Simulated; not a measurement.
# C₂H₄BFO: single points with varied inputs

How do the results and run time of C₂H₄BFO respond when the settings are drawn wide?

The runs use an electronic-structure code, Gaussian basis; the settings change from run to run.

**1. The molecule**

An earlier PBE0-D4 in a triple-zeta def2 set relaxation fixed the geometry.

SMILES `C=C(O)BF`, 9 atoms, charge 0, spin multiplicity 1.

Atoms are counted from 1 here; the program's logs count them from 0.

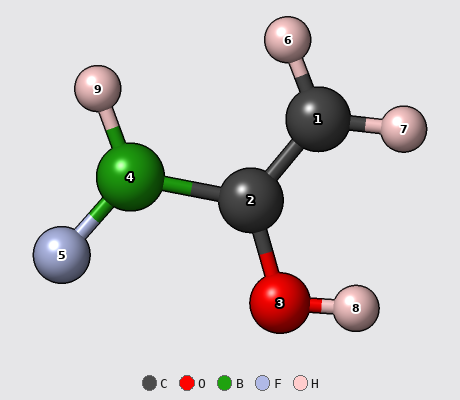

The structure; carbon dark grey, oxygen red, boron green, fluorine light blue, hydrogen pink; atoms are numbered from 1 in the order of the file.

**2. wB97X-V/ANO-RCC-VTZP**

This run has coordinates scaled by 1.25, finite nuclei.

Contents of in.yaml:

```yaml
crystal:
  periodic: [false, false, false]
  atoms:
    - {symbol: C, position_ang: [1.546577, 0.015581, -0.071523]}
    - {symbol: C, position_ang: [-0.095073, -0.301482, -0.146064]}
    - {symbol: O, position_ang: [-0.775246, -1.701519, -0.818414]}
    - {symbol: B, position_ang: [-1.332167, 1.006269, 0.580068]}
    - {symbol: F, position_ang: [-2.958206, 0.735752, 0.529290]}
    - {symbol: H, position_ang: [1.975564, 1.168437, 0.489030]}
    - {symbol: H, position_ang: [2.489460, -0.836917, -0.551793]}
    - {symbol: H, position_ang: [0.098134, -2.421656, -1.228610]}
    - {symbol: H, position_ang: [-0.838293, 2.277660, 1.196515]}
basis:
  gaussian: {orbitals: ANO-RCC-VTZP, nuclear_model: gaussian}
hamiltonian: {xc: {name: wB97X-V}}
```

Command:

```sh
$ dft run in.yaml --threads 2 --pin off --events-out ev --progress --plain --max-ram 4352MiB
```

Log:

```text
Functional definition: wB97X-V
  name "wB97X-V"
  cite "Mardirossian & Head-Gordon, Phys. Chem. Chem. Phys. 16, 9904 (2014) doi:10.1039/C3CP54374A"
  cite "Becke, J. Chem. Phys. 107, 8554 (1997) doi:10.1063/1.475007"
  cite "Vydrov & Van Voorhis, J. Chem. Phys. 133, 244103 (2010) doi:10.1063/1.3521275"
  parameter omega = 0.3/bohr
  parameter cx = 0.167
  parameter cx1 = 0.603
  parameter cx2 = 1.194
  parameter css0 = 0.556
  parameter css1 = -0.257
  parameter cos0 = 1.219
  parameter cos1 = -1.850
  parameter b = 6.0
  parameter c = 0.01
  exchange = spin_sum(e_x_unif_sr(omega)*poly(b97_u_x, 1 - cx, cx1, cx2)) + cx*exact_x_sr(omega) + exact_x_lr(omega)
  correlation = spin_sum(e_c_pw_same_spin*poly(b97_u_same, css0, css1))
      + integral(e_c_pw_opposite_spin*poly(b97_u_opposite, cos0, cos1)) + vv10(b, c)
1351 factors; their error is unknown
349 factors; integrals over basis functions are off by at most 4.9e-5 eV
mean field evaluation 1: about -7570.5012 eV, gradient 5.4e1 eV
mean field evaluation 2: about -7564.4903 eV, gradient 8.5e1 eV
mean field evaluation 4: about -7576.4897 eV, gradient 3.3e0 eV
mean field evaluation 8: about -7576.5323 eV, gradient 1.4e-1 eV
mean field evaluation 16: about -7576.5131 eV, gradient 7.5e-4 eV
mean field -7576.51310531 eV, -278.4317210749 hartree, gradient 4.3e-5 eV, S^2 0.000000; 0 other end points of the search recorded, 0 dependent functions left out
reference -7576.51310196 eV, -278.4317209521 hartree; 19, 19 occupied and 187, 187 virtual orbitals, 1351 factors
Total energy: -7576.51310196 eV, -278.4317209521 hartree
Relativity: scalar
```

It took 14 s on 2 threads of Arm Neoverse V2, shared host; peak memory 0.55 GiB.

**3. SPW92/6-31G***

This run has atoms shaken by 0.15 Å.

Contents of in.yaml:

```yaml
crystal:
  periodic: [false, false, false]
  atoms:
    - {symbol: C, position_ang: [1.383602, -0.075828, -0.080560]}
    - {symbol: C, position_ang: [-0.074890, -0.408393, 0.213587]}
    - {symbol: O, position_ang: [-0.755638, -1.359897, -0.707580]}
    - {symbol: B, position_ang: [-1.171307, 0.841074, 0.467335]}
    - {symbol: F, position_ang: [-2.436316, 0.470105, 0.411007]}
    - {symbol: H, position_ang: [1.484180, 1.058334, 0.361526]}
    - {symbol: H, position_ang: [2.054544, -0.571589, -0.408151]}
    - {symbol: H, position_ang: [0.130300, -1.842817, -1.086966]}
    - {symbol: H, position_ang: [-0.663369, 1.744320, 0.761157]}
basis:
  gaussian: {orbitals: "6-31G*"}
hamiltonian: {xc: {name: SPW92}}
```

Same command.

Log:

```text
Functional definition: SPW92
  name "SPW92"
  cite "Dirac, Proc. Camb. Phil. Soc. 26, 376 (1930) doi:10.1017/S0305004100016108"
  cite "Slater, Phys. Rev. 81, 385 (1951) doi:10.1103/PhysRev.81.385"
  cite "Perdew & Wang, Phys. Rev. B 45, 13244 (1992) doi:10.1103/PhysRevB.45.13244"
  exchange = slater_x
  correlation = pw_c
910 factors; their error is unknown
mean field evaluation 1: about -7509.9573 eV, gradient 5.5e1 eV
mean field evaluation 2: about -7487.7613 eV, gradient 1.0e2 eV
mean field evaluation 4: about -7515.7390 eV, gradient 1.8e1 eV
mean field evaluation 8: about -7516.5713 eV, gradient 2.1e-1 eV
mean field evaluation 16: about -7516.5030 eV, gradient 4.3e-4 eV
mean field -7516.50303929 eV, -276.2263918253 hartree, gradient 6.1e-5 eV, S^2 0.000000; 0 other end points of the search recorded, 0 dependent functions left out
reference -7516.50305978 eV, -276.2263925782 hartree; 19, 19 occupied and 64, 64 virtual orbitals, 910 factors
Total energy: -7516.50305978 eV, -276.2263925782 hartree
```

Run time: 0.55 s. Hardware: 2 threads of Arm Neoverse V2, shared host.

**4. PBE/6-31G***

Options: charge -1, multiplicity 2, D3(BJ) dispersion, high accuracy.

Contents of in.yaml:

```yaml
crystal:
  periodic: [false, false, false]
  atoms:
    - {symbol: C, position_ang: [1.237262, 0.012465, -0.057218]}
    - {symbol: C, position_ang: [-0.076058, -0.241185, -0.116851]}
    - {symbol: O, position_ang: [-0.620197, -1.361215, -0.654731]}
    - {symbol: B, position_ang: [-1.065734, 0.805015, 0.464055]}
    - {symbol: F, position_ang: [-2.366565, 0.588602, 0.423432]}
    - {symbol: H, position_ang: [1.580451, 0.934750, 0.391224]}
    - {symbol: H, position_ang: [1.991568, -0.669534, -0.441435]}
    - {symbol: H, position_ang: [0.078507, -1.937325, -0.982888]}
    - {symbol: H, position_ang: [-0.670634, 1.822128, 0.957212]}
basis:
  gaussian: {orbitals: "6-31G*"}
total_charge: -1
magnetization: {spin_polarized: true, initial_magnetization: 1}
hamiltonian: {xc: {name: PBE}, dispersion: d3bj}
accuracy: high
output: {forces: true}
```

Same command.

Log, cut to the lines that bear on the results:

```text
Functional definition: PBE
  name "PBE"
  cite "Perdew, Burke & Ernzerhof, Phys. Rev. Lett. 77, 3865 (1996) doi:10.1103/PhysRevLett.77.3865"
  parent pbe
[...]
1869 factors; integrals over basis functions are off by at most 3.0e-9 eV
[...]
mean field -7569.81836231 eV, -278.1856938077 hartree, gradient 2.1e-8 eV, S^2 0.754468; 1 other end points of the search recorded, 0 dependent functions left out
[...]
reference -7569.81836482 eV, -278.1856939001 hartree; 20, 19 occupied and 63, 64 virtual orbitals, 1869 factors
Total energy: -7569.96710452 eV, -278.1911599832 hartree
Atom 0 at     1.237262     0.012465    -0.057218 Å, force     2.662862    -0.248691    -0.265303 eV/Å
Atom 1 at    -0.076058    -0.241185    -0.116851 Å, force    -2.488530     2.495460     1.392299 eV/Å
Atom 2 at    -0.620197    -1.361215    -0.654731 Å, force    -1.347557    -1.335697    -0.604517 eV/Å
Atom 3 at    -1.065734     0.805015     0.464055 Å, force     3.100178    -0.733430    -0.534905 eV/Å
Atom 4 at    -2.366565     0.588602     0.423432 Å, force    -3.696924    -0.389962    -0.002138 eV/Å
Atom 5 at     1.580451     0.934750     0.391224 Å, force     0.215233     0.308671     0.144934 eV/Å
Atom 6 at     1.991568    -0.669534    -0.441435 Å, force     0.492233    -0.349544    -0.202764 eV/Å
Atom 7 at     0.078507    -1.937325    -0.982888 Å, force     0.858161    -0.385119    -0.239720 eV/Å
Atom 8 at    -0.670634     1.822128     0.957212 Å, force     0.204344     0.638311     0.312115 eV/Å
Dipole moment:     0.059328    -0.552661    -0.282535 e Å
```

Wall time 5.5 s (2 threads of Arm Neoverse V2, shared host); peak memory 0.26 GiB.

Largest force 3.789 eV/Å, ⟨S²⟩ 0.754.

**5. HSE06/def2-SVPD**

Options: atoms shaken by 0.08 Å, the search for lower states set to full.

Contents of in.yaml:

```yaml
crystal:
  periodic: [false, false, false]
  atoms:
    - {symbol: C, position_ang: [1.384219, 0.074538, -0.008186]}
    - {symbol: C, position_ang: [-0.124852, -0.341941, -0.234257]}
    - {symbol: O, position_ang: [-0.618387, -1.290130, -0.687749]}
    - {symbol: B, position_ang: [-0.936081, 0.842780, 0.460655]}
    - {symbol: F, position_ang: [-2.318849, 0.462788, 0.469230]}
    - {symbol: H, position_ang: [1.585328, 0.909428, 0.284840]}
    - {symbol: H, position_ang: [2.075849, -0.512505, -0.531972]}
    - {symbol: H, position_ang: [0.156001, -1.944122, -0.929812]}
    - {symbol: H, position_ang: [-0.713592, 1.758907, 1.052347]}
basis:
  gaussian: {orbitals: def2-SVPD}
hamiltonian: {xc: {name: HSE06}}
scf: {lower_state_search: full}
output: {forces: true}
```

Same command.

Log, cut to the lines that bear on the results:

```text
Functional definition: HSE06
  name "HSE06"
  cite "Heyd, Scuseria & Ernzerhof, J. Chem. Phys. 118, 8207 (2003) doi:10.1063/1.1564060"
  cite "Krukau, Vydrov, Izmaylov & Scuseria, J. Chem. Phys. 125, 224106 (2006) doi:10.1063/1.2404663"
  cite "Heyd & Scuseria, J. Chem. Phys. 120, 7274 (2004) doi:10.1063/1.1668634"
  cite "Ernzerhof & Perdew, J. Chem. Phys. 109, 3313 (1998) doi:10.1063/1.476928"
  cite "Perdew, Burke & Ernzerhof, Phys. Rev. Lett. 77, 3865 (1996) doi:10.1103/PhysRevLett.77.3865"
  parent pbe
[...]
  # The whole range is PBE's own exchange, as in plane waves. The composition of these papers is wPBEh.
[...]
1123 factors; their error is unknown
153 factors; integrals over basis functions are off by at most 4.4e-7 eV
[...]
Total energy: -7562.49995475 eV, -277.9167472905 hartree
Atom 0 at     1.384219     0.074538    -0.008186 Å, force    -9.326912   -11.874513    -4.990458 eV/Å
Atom 1 at    -0.124852    -0.341941    -0.234257 Å, force    10.582012    15.041746     7.412416 eV/Å
Atom 2 at    -0.618387    -1.290130    -0.687749 Å, force    -1.920003   -12.063455    -5.420654 eV/Å
Atom 3 at    -0.936081     0.842780     0.460655 Å, force    -3.780833    -4.789891    -1.625958 eV/Å
Atom 4 at    -2.318849     0.462788     0.469230 Å, force     1.981492     1.152169     0.069206 eV/Å
Atom 5 at     1.585328     0.909428     0.284840 Å, force     2.215054    10.320378     3.881530 eV/Å
Atom 6 at     2.075849    -0.512505    -0.531972 Å, force     1.612884    -1.089674    -0.521172 eV/Å
Atom 7 at     0.156001    -1.944122    -0.929812 Å, force    -2.427669     1.120014     0.180341 eV/Å
Atom 8 at    -0.713592     1.758907     1.052347 Å, force     1.063975     2.183227     1.014750 eV/Å
Dipole moment:     0.489925    -0.291797    -0.251822 e Å
```

Wall time 3.1 s (2 threads of Arm Neoverse V2, shared host); peak memory 0.29 GiB.

Largest force 19.829 eV/Å, dipole 2.99 D.

**6. RPA/aug-cc-pVDZ**

Options: density fitting with cc-pVTZ-jkfit.

Contents of in.yaml:

```yaml
crystal:
  periodic: [false, false, false]
  atoms:
    - {symbol: C, position_ang: [1.237262, 0.012465, -0.057218]}
    - {symbol: C, position_ang: [-0.076058, -0.241185, -0.116851]}
    - {symbol: O, position_ang: [-0.620197, -1.361215, -0.654731]}
    - {symbol: B, position_ang: [-1.065734, 0.805015, 0.464055]}
    - {symbol: F, position_ang: [-2.366565, 0.588602, 0.423432]}
    - {symbol: H, position_ang: [1.580451, 0.934750, 0.391224]}
    - {symbol: H, position_ang: [1.991568, -0.669534, -0.441435]}
    - {symbol: H, position_ang: [0.078507, -1.937325, -0.982888]}
    - {symbol: H, position_ang: [-0.670634, 1.822128, 0.957212]}
basis:
  gaussian: {orbitals: aug-cc-pVDZ, fitting: {mean_field: cc-pVTZ-jkfit}}
hamiltonian: {xc: {name: HF}}
correlation: {method: rpa}
```

Launched as before.

Log:

```text
Functional definition: HF
  name "HF"
  cite "Fock, Z. Phys. 61, 126 (1930) doi:10.1007/BF01340294"
  parent pbe
  exchange = exact_x
  correlation = 0
515 factors; integrals over basis functions are off by at most 2.7e-1 eV
mean field evaluation 1: about -7537.1865 eV, gradient 3.9e1 eV
mean field evaluation 2: about -7540.0733 eV, gradient 1.9e1 eV
mean field evaluation 4: about -7540.7318 eV, gradient 1.1e0 eV
mean field -7540.73622025 eV, -277.1169447997 hartree, gradient 2.7e-6 eV, S^2 0.000000; 0 other end points of the search recorded, 0 dependent functions left out
5 core orbitals not correlated: weight in the atoms' cores, before any rotation towards them, 1.000 or more for the frozen orbitals, at most 0.000 for the correlated occupied ones
reference -7540.73622025 eV, -277.1169447997 hartree; 14, 14 occupied and 132, 132 virtual orbitals, 515 factors
Total energy: -7563.77234872 eV, -277.9635069064 hartree
```

It took 0.8 s on 2 threads of Arm Neoverse V2, shared host.

[end of part 1 of 2]
